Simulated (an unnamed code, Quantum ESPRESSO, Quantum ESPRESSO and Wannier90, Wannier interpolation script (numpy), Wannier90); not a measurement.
## Spin Hall response of TiRh

How well does TiRh turn a charge current into a spin current?

Method: PBE, plane waves, spinors with spin–orbit coupling; Wannier interpolation, in Quantum ESPRESSO and Wannier90.

## (1) The structure

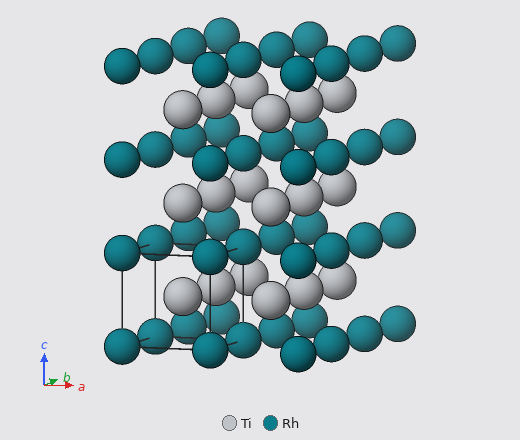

The cell as given, slightly off an axis (titanium light grey, rhodium blue). 2×3×3 cells are drawn. Some periodic images of atoms are drawn too.

The cell is taken from the Materials Project. The cell comes from a database of computed structures and need not be a phase that has been made.

## (2) Self-consistent run

Without spin–orbit coupling the spin Hall conductivity of a non-magnetic crystal vanishes, so the run uses two-component states. It also sets the energy scale for the windows of the Wannier step.

File scf.in:

```
&control
  calculation = 'scf', prefix = 'w', outdir = './tmp', pseudo_dir = './pseudo'
/
&system
  ibrav = 0, nat = 2, ntyp = 2
  ecutwfc = 75
  occupations = 'smearing', smearing = 'fd', degauss = 0.003675
  nbnd = 55
  noncolin = .true., lspinorb = .true.
/
&electrons
  conv_thr = 1e-09, mixing_beta = 0.4, mixing_mode = 'plain', electron_maxstep = 100
/
CELL_PARAMETERS angstrom
 3.11520200 0.00000000 0.00000000
 0.00000000 3.11520200 0.00000000
 0.00000000 0.00000000 3.11520200
ATOMIC_SPECIES
 Ti 1.0 Ti.upf
 Rh 1.0 Rh.upf
ATOMIC_POSITIONS crystal
 Ti 0.50000000 0.50000000 0.50000000
 Rh 0.00000000 0.00000000 0.00000000
K_POINTS automatic
 7 7 7 0 0 0
```

On the command line:

```sh
$ OMP_NUM_THREADS=1 mpirun -n 2 pw.x -nk 2 -in scf.in > scf.out
```

The program printed:

```text
[excerpt: banner, timings and solver notes left out]
Program PWSCF v.7.5 starts
     bravais-lattice index     =            0
     lattice parameter (alat)  =       5.8869  a.u.
     unit-cell volume          =     204.0118 (a.u.)^3
     number of atoms/cell      =            2
     number of atomic types    =            2
     number of electrons       =        29.00
     number of Kohn-Sham states=           55
     kinetic-energy cutoff     =      75.0000  Ry
     charge density cutoff     =     300.0000  Ry
     scf convergence threshold =      1.0E-09
     mixing beta               =       0.4000
     number of iterations used =            8  plain     mixing
     Exchange-correlation= PBE
                           (   1   4   3   4   0   0   0)
     Non magnetic calculation with spin-orbit
     celldm(1)=   5.886879  celldm(2)=   0.000000  celldm(3)=   0.000000
     celldm(4)=   0.000000  celldm(5)=   0.000000  celldm(6)=   0.000000
     crystal axes: (cart. coord. in units of alat)
               a(1) = (   1.000000   0.000000   0.000000 )
               a(2) = (   0.000000   1.000000   0.000000 )
               a(3) = (   0.000000   0.000000   1.000000 )
     reciprocal axes: (cart. coord. in units 2 pi/alat)
               b(1) = (  1.000000  0.000000  0.000000 )
               b(2) = (  0.000000  1.000000  0.000000 )
               b(3) = (  0.000000  0.000000  1.000000 )
     PseudoPot. # 1 for Ti read from file:
     ./pseudo/Ti.upf
     Pseudo is Norm-conserving + core correction, Zval = 12.0
     Generated using ONCVPSP code by D. R. Hamann
     PseudoPot. # 2 for Rh read from file:
     ./pseudo/Rh.upf
     Pseudo is Norm-conserving + core correction, Zval = 17.0
     Generated using ONCVPSP code by D. R. Hamann
     atomic species   valence    mass     pseudopotential
     Ti               12.00     1.00000     Ti( 1.00)
     Rh               17.00     1.00000     Rh( 1.00)
     48 Sym. Ops., with inversion, found
   Cartesian axes
     site n.     atom                  positions (alat units)
         1        Ti     tau(   1) = (   0.5000000   0.5000000   0.5000000  )
         2        Rh     tau(   2) = (   0.0000000   0.0000000   0.0000000  )
     number of k points=    20  Fermi-Dirac smearing, width (Ry)=  0.0037
                       cart. coord. in units 2pi/alat
        k(    1) = (   0.0000000   0.0000000   0.0000000), wk =   0.0029155
        k(    2) = (   0.0000000   0.0000000   0.1428571), wk =   0.0174927
[... cut ...]
   -27.0907 -27.0907 -15.7378 -15.7378 -15.1062 -15.1062 -15.0620 -15.0620
    14.0938  14.0938  14.6963  14.6963  14.8193  14.8193  15.3118  15.3118
    15.3845  15.3845  16.7460  16.7460  18.5402  18.5402  18.8349  18.8349
    19.8520  19.8520  20.5737  20.5737  22.4261  22.4261  24.1046  24.1046
    28.0885  28.0885  28.3045  28.3045  30.1959  30.1959  30.3336  30.3336
    33.4776  33.4776  35.1867  35.1867  40.1335  40.1335  40.7312
          k = 0.2857 0.4286 0.4286 (  2260 PWs)   bands (ev):
   -60.3748 -60.3748 -38.9852 -38.9852 -31.0044 -31.0044 -27.1233 -27.1233
   -27.0988 -27.0988 -15.7546 -15.7546 -15.1249 -15.1249 -15.0795 -15.0795
    14.0105  14.0105  14.5776  14.5776  14.7003  14.7003  15.0945  15.0945
    16.7072  16.7072  16.9348  16.9348  18.2358  18.2358  18.4974  18.4974
    20.2611  20.2611  20.7663  20.7663  23.6150  23.6150  24.6185  24.6185
    26.7040  26.7040  28.1624  28.1624  29.2217  29.2217  30.8983  30.8983
    31.3334  31.3334  32.9661  32.9661  41.8408  41.8410  42.1193
          k = 0.4286 0.4286 0.4286 (  2263 PWs)   bands (ev):
   -60.3730 -60.3730 -38.9791 -38.9791 -31.0101 -31.0101 -27.1187 -27.1187
   -27.1182 -27.1182 -15.7738 -15.7738 -15.1245 -15.1245 -15.1232 -15.1232
    14.3183  14.3183  14.4562  14.4562  14.5771  14.5771  16.3671  16.3671
    16.4692  16.4692  16.5837  16.5837  18.0161  18.0161  18.0571  18.0571
    20.7858  20.7858  20.7882  20.7882  25.1962  25.1962  26.7479  26.7479
    26.8250  26.8250  26.9780  26.9780  28.9006  28.9006  29.0494  29.0494
    29.1033  29.1033  30.8201  30.8201  44.6141  44.6188  44.6378
     the Fermi energy is    18.5409 ev
!    total energy              =    -353.36585071 Ry
     estimated scf accuracy    <          1.5E-11 Ry
     smearing contrib. (-TS)   =      -0.00259688 Ry
     internal energy E=F+TS    =    -353.36325383 Ry
     The total energy is F=E-TS. E is the sum of the following terms:
     one-electron contribution =     -99.19333269 Ry
     hartree contribution      =      65.42831515 Ry
     xc contribution           =     -55.32581124 Ry
     ewald contribution        =    -264.27242505 Ry
     convergence has been achieved in  11 iterations
     XML data file, charge density, pseudopotentials, collected wavefunctions
     Called by init_run:
     Called by electrons:
     Called by c_bands:
     Called by *egterg:
     Called by h_psi:
                                        0.00s GPU  (     353 calls)
     General routines
     Parallel routines
=------------------------------------------------------------------------------=
   JOB DONE.
=------------------------------------------------------------------------------=
=------------------------------------------------------------------------------=
   JOB DONE.
=------------------------------------------------------------------------------=
```

The job ended after 33 s (2 MPI ranks of Arm Neoverse V2, shared host; 65 s of CPU time).

Read from the output:

```yaml
fermi_energy: 18.54 eV
```

The run, held to time reversal, converged; its Fermi energy lies at 18.54 eV on this program's zero.

## (3) Reference path

A path that lies mostly off the mesh serves as the test of the interpolation.

File bands.in:

```
&control
  calculation = 'bands', prefix = 'w', outdir = './tmp', pseudo_dir = './pseudo', verbosity = 'low'
/
&system
  ibrav = 0, nat = 2, ntyp = 2
  ecutwfc = 75
  occupations = 'smearing', smearing = 'fd', degauss = 0.003675
  nbnd = 55
  noncolin = .true., lspinorb = .true.
/
&electrons
  conv_thr = 1e-09, mixing_beta = 0.4, mixing_mode = 'plain', electron_maxstep = 100, diago_full_acc = .true.
/
CELL_PARAMETERS angstrom
 3.11520200 0.00000000 0.00000000
 0.00000000 3.11520200 0.00000000
 0.00000000 0.00000000 3.11520200
ATOMIC_SPECIES
 Ti 1.0 Ti.upf
 Rh 1.0 Rh.upf
ATOMIC_POSITIONS crystal
 Ti 0.50000000 0.50000000 0.50000000
 Rh 0.00000000 0.00000000 0.00000000
K_POINTS crystal_b
6
 0.00000000 0.00000000 0.00000000 10
 0.00000000 0.50000000 0.00000000 10
 0.50000000 0.50000000 0.00000000 10
 0.00000000 0.00000000 0.00000000 10
 0.50000000 0.50000000 0.50000000 10
 0.00000000 0.50000000 0.00000000 10
```

On the command line:

```sh
$ OMP_NUM_THREADS=1 mpirun -n 2 pw.x -nk 2 -in bands.in > bands.out
```

The program printed:

```text
[excerpt: banner, timings and solver notes left out]
[banner, memory and clock lines left out]
     bravais-lattice index     =            0
     lattice parameter (alat)  =       5.8869  a.u.
     unit-cell volume          =     204.0118 (a.u.)^3
     number of atoms/cell      =            2
     number of atomic types    =            2
     number of electrons       =        29.00
     number of Kohn-Sham states=           55
     kinetic-energy cutoff     =      75.0000  Ry
     charge density cutoff     =     300.0000  Ry
     Exchange-correlation= PBE
[...]
-60.3825 -60.3825 -39.0147 -39.0147 -30.9739 -30.9739 -27.1005 -27.1005
   -27.0371 -27.0371 -15.7043 -15.7043 -15.0881 -15.0881 -14.9610 -14.9610
    13.7341  13.7341  14.5643  14.5643  14.9542  14.9542  15.7666  15.7666
    15.9257  15.9257  16.8052  16.8052  17.4216  17.4216  18.7882  18.7882
    18.8464  18.8464  18.9878  18.9878  20.0254  20.0254  21.5729  21.5729
    33.8476  33.8476  34.0540  34.0540  34.2231  34.2231  34.5161  34.5161
    34.6823  34.6823  35.2137  35.2137  35.2168  35.2168  35.3964
     XML data file, pseudopotentials, collected wavefunctions
                                        0.00s GPU  (     990 calls)
                                        0.00s GPU  (     990 calls)
```

Wall time 58 s (2 MPI ranks); 1.9 min of CPU time.

## (4) States on the Wannier mesh

This interface needs every point of a uniform mesh, without symmetry, and many empty states for the outer window.

File nscf.in:

```
&control
  calculation = 'nscf', prefix = 'w', outdir = './tmp', pseudo_dir = './pseudo', verbosity = 'low'
/
&system
  ibrav = 0, nat = 2, ntyp = 2
  ecutwfc = 75
  occupations = 'smearing', smearing = 'fd', degauss = 0.003675
  nbnd = 90
  noncolin = .true., lspinorb = .true.
  nosym = .true., noinv = .true.
/
&electrons
  conv_thr = 1e-09, mixing_beta = 0.4, mixing_mode = 'plain', electron_maxstep = 100, diago_full_acc = .true.
/
CELL_PARAMETERS angstrom
 3.11520200 0.00000000 0.00000000
 0.00000000 3.11520200 0.00000000
 0.00000000 0.00000000 3.11520200
ATOMIC_SPECIES
 Ti 1.0 Ti.upf
 Rh 1.0 Rh.upf
ATOMIC_POSITIONS crystal
 Ti 0.50000000 0.50000000 0.50000000
 Rh 0.00000000 0.00000000 0.00000000
K_POINTS crystal
125
 0.0000000000 0.0000000000 0.0000000000 0.00800000
 0.0000000000 0.0000000000 0.2000000000 0.00800000
 0.0000000000 0.0000000000 0.4000000000 0.00800000
 ... (the rest of the uniform mesh)
```

On the command line:

```sh
$ OMP_NUM_THREADS=1 mpirun -n 2 pw.x -nk 2 -in nscf.in > nscf.out
```

The program printed:

```text
[excerpt: banner, timings and solver notes left out]
[banner, memory and clock lines left out]
     bravais-lattice index     =            0
     lattice parameter (alat)  =       5.8869  a.u.
     unit-cell volume          =     204.0118 (a.u.)^3
     number of atoms/cell      =            2
     number of atomic types    =            2
     number of electrons       =        29.00
     number of Kohn-Sham states=           90
     kinetic-energy cutoff     =      75.0000  Ry
     charge density cutoff     =     300.0000  Ry
[...]
Dense  grid:    17845 G-vectors     FFT dimensions: (  36,  36,  36)
     The potential is recalculated from file :
     ./tmp/w.save/charge-density
     Starting wfcs are   40 randomized atomic wfcs +   50 random wfcs
     Band Structure Calculation
     End of band structure calculation
     Number of k-points >= 100: set verbosity='high' to print the bands.
     the Fermi energy is    18.6293 ev
     (compare with:    18.5409 eV, computed in scf)
     XML data file, pseudopotentials, collected wavefunctions
                                        0.00s GPU  (    2316 calls)
                                        0.00s GPU  (    2316 calls)
```

Wall time 4.9 min (2 MPI ranks).

## (5) Overlaps, projections and spin matrices

Overlaps between neighbouring points give spreads and the position operator; the spin matrices serve the spin current.

File pw2wan.in:

```
&inputpp
  outdir = './tmp', prefix = 'w', seedname = 'w'
  write_mmn = .true., write_amn = .true., write_spn = .true., spn_formatted = .true.
/
```

On the command line:

```sh
$ OMP_NUM_THREADS=1 mpirun -n 2 pw2wannier90.x -in pw2wan.in > pw2wannier90.out
```

The program printed:

```text
[excerpt: banner, timings and solver notes left out]
[banner, memory and clock lines left out]
     Reading nscf_save data
     ./tmp/w.save/
     IMPORTANT: XC functional enforced from input :
     Exchange-correlation= PBE
                           (   1   4   3   4   0   0   0)
     Any further DFT definition will be discarded
     Please, verify this is what you really want
     Reading collected, re-writing distributed wavefunctions
      Spin CASE ( non-collinear )
  Wannier mode is: standalone
  -----------------
  *** Reading nnkp
  -----------------
[...]
0.500000    0.500000    0.500000  1  1  1    1.000000
[... cut ...]
  *** Compute  A projections
  Number of local k points =      125
  AMN calculated
  ---------------
  *** Compute  M
  ---------------
  Number of local k points =      125
  MMN calculated
  ------------------
  *** Compute  Spin
  ------------------
  Number of local k points =      125
  SPIN calculated
  *** Orbital terms are not computed
  *** SHC terms are not computed
  ----------------
  *** Write bands
  ----------------
  *** Plot info is not printed
  *** Parity info is not printed
  ------------
  *** Stop pp
  ------------
     Internal routines:
     Internal routines:
```

Run time: 62 s. Hardware: 2 MPI ranks.

## (6) Another try

This run tests a mistake that is easy to make.

File w.win:

```
num_wann = 36
num_bands = 74
exclude_bands = 1-16
dis_win_max = 61.88
dis_froz_max = 43.94
dis_num_iter = 100
dis_conv_tol = 1e-7
dis_mix_ratio = 0.8
num_iter = 0
conv_tol = 1e-6
conv_window = 4
num_print_cycles = 50
guiding_centres = true
spinors = true
spn_formatted = true
write_u_matrices = true
begin projections
f=0.500000,0.500000,0.500000:s;p;d
f=0.000000,0.000000,0.000000:s;p;d
end projections
begin unit_cell_cart
ang
 3.11520200 0.00000000 0.00000000
 0.00000000 3.11520200 0.00000000
 0.00000000 0.00000000 3.11520200
end unit_cell_cart
begin atoms_frac
Ti 0.50000000 0.50000000 0.50000000
Rh 0.00000000 0.00000000 0.00000000
end atoms_frac
mp_grid = 5 5 5
begin kpoints
 0.0000000000 0.0000000000 0.0000000000
 0.0000000000 0.0000000000 0.2000000000
 0.0000000000 0.0000000000 0.4000000000
 ... (the rest of the uniform mesh)
end kpoints
```

On the command line:

```sh
$ OMP_NUM_THREADS=1 wannier90.x w > wannier90_bad.out
```

The program printed:

```text
[excerpt: banners, tables of k-points and intermediate centres left out]
                                    SYSTEM
                                    ------
                              Lattice Vectors (Ang)
                    a_1     3.115202   0.000000   0.000000
                    a_2     0.000000   3.115202   0.000000
                    a_3     0.000000   0.000000   3.115202
                   Unit Cell Volume:      30.23143  (Ang^3)
                        Reciprocal-Space Vectors (Ang^-1)
                    b_1     2.016943   0.000000   0.000000
                    b_2     0.000000   2.016943   0.000000
                    b_3     0.000000   0.000000   2.016943
 *----------------------------------------------------------------------------*
 |   Site       Fractional Coordinate          Cartesian Coordinate (Ang)     |
 +----------------------------------------------------------------------------+
 | ti   1   0.50000   0.50000   0.50000   |    1.55760   1.55760   1.55760    |
 | rh   1   0.00000   0.00000   0.00000   |    0.00000   0.00000   0.00000    |
 *----------------------------------------------------------------------------*
                                ------------
                                K-POINT GRID
[... cut ...]
 | The following shells are used:                       1                     |
 +----------------------------------------------------------------------------+
 |                        Shell   # Nearest-Neighbours                        |
 |                        -----   --------------------                        |
 |                          1               6                                 |
 +----------------------------------------------------------------------------+
 | Completeness relation is fully satisfied [Eq. (B1), PRB 56, 12847 (1997)]  |
 +----------------------------------------------------------------------------+
 |                  b_k Vectors (Ang^-1) and Weights (Ang^2)                  |
 |                  ----------------------------------------                  |
 |            No.         b_k(x)      b_k(y)      b_k(z)        w_b           |
 |            ---        --------------------------------     --------        |
 +----------------------------------------------------------------------------+
 |                           b_k Directions (Ang^-1)                          |
 |                           -----------------------                          |
 |            No.           x           y           z                         |
 |            ---        --------------------------------                     |
 +----------------------------------------------------------------------------+
 Starting a new Wannier90 calculation ...
 Reading overlaps from w.mmn
 Reading projections from w.amn
 *------------------------------- DISENTANGLE --------------------------------*
 +----------------------------------------------------------------------------+
 |                              Energy  Windows                               |
 |                              ---------------                               |
 |                   Outer:   11.01465  to   61.88000  (eV)                   |
 |                   Inner:   11.01465  to   43.94000  (eV)                   |
 +----------------------------------------------------------------------------+
 ERROR AT K-POINT    1 THERE ARE 40 BANDS INSIDE THE INNER WINDOW AND ONLY36 TARGET BANDS
BANDS: (eV)  11.01465   11.01465   13.34291   13.34291   13.34291   13.34291   16.08113   16.08113   16.08113   16.08113
  16.29299   16.29299   19.29224   19.29224   19.29224   19.29224   20.92380   20.92380   20.92380   20.92380
  21.01090   21.01090   26.69462   26.69462   27.18454   27.18454   27.18454   27.18454   34.74608   34.74608
  34.74608   34.74608   36.18921   36.18921   36.18921   36.18921   36.18921   36.18921   37.05913   37.05913
  44.10752   44.10752   44.10752   44.10752   46.24891   46.24891   47.20285   47.20285   47.94502   47.94502
  47.94502   47.94502   48.84884   48.84884   48.84884   48.84884   48.96400   48.96400   56.86889   56.86889
  57.12989   57.12989   57.12989   57.12989   59.91848   59.91848   60.25995   60.25995   60.25995   60.25995
  60.34605   60.34605
 Exiting.......
 dis_windows: More states in the frozen window than target WFs
 (rank: 0)
```

The program refused the input before any cycle.

The program's message: “dis_windows: More states in the frozen window than target WFs”

The fault put into the input: more frozen states than functions.

Every frozen state needs a function of its own, and at some k-point this window holds more states than there are functions. The top of the frozen window has to come down.

(Part 1 of 3 ends here.)

[Logs and program files are shortened in this print: banners, set-up blocks, solver, clock and traceback lines can be left out without a mark of their own.]

[Logs are printed without paths, hosts, clocks, repeated set-up lines and the standing remarks that a program may print on its own settings, such as how far it seeks lower states.]

[Hosts, paths, dates, database ids (printed as entryN), source tags and the programs' standing remarks are cut or masked in the printed files.]

[Where a cell is said to come from a database of computed structures, the database is the Materials Project.]

[Lattice constants of own cells that a recipe calls measured were typed without a cited source.]
